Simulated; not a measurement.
# SiC: vibrational heat capacity

Moissanite 3C (SiC) in the cubic space group F4̄3m, a = 4.329 Å. The phonons behind the curve were computed with LDA from displaced atoms in supercells that cover a 6 × 6 × 6 mesh of wavevectors (a plane-wave cutoff of 420 eV and 12 × 12 × 12 k-points for the unit cell), at the computed lattice constants.

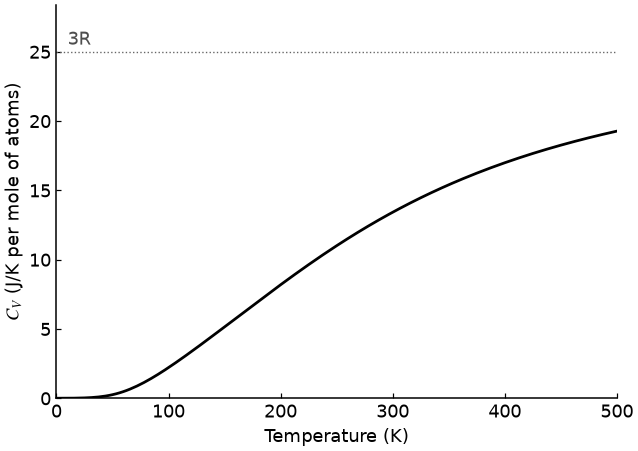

At 300 K the heat capacity is 13.4 J/K per mole of atoms, 54 % of the classical 3R = 24.9. Half of 3R is reached at 279 K. The highest phonon frequency is 974 cm⁻¹, which corresponds to 1401 K: far below that temperature the stiffest modes are hardly excited. All of this is harmonic, at constant volume.

Cost of the run (finite-displacement phonons and thermal conductivity, LDA, SiC, 2 atoms in the unit cell, k-mesh 12×12×12, cutoff 420 eV, q-mesh 6×6×6, third-order supercell 3×3×3, dense mesh 25×25×25): 3.5 min of wall time on 1 × NVIDIA GB200 (shared by up to 2 runs) with 18 threads of Arm Neoverse V2, shared host.
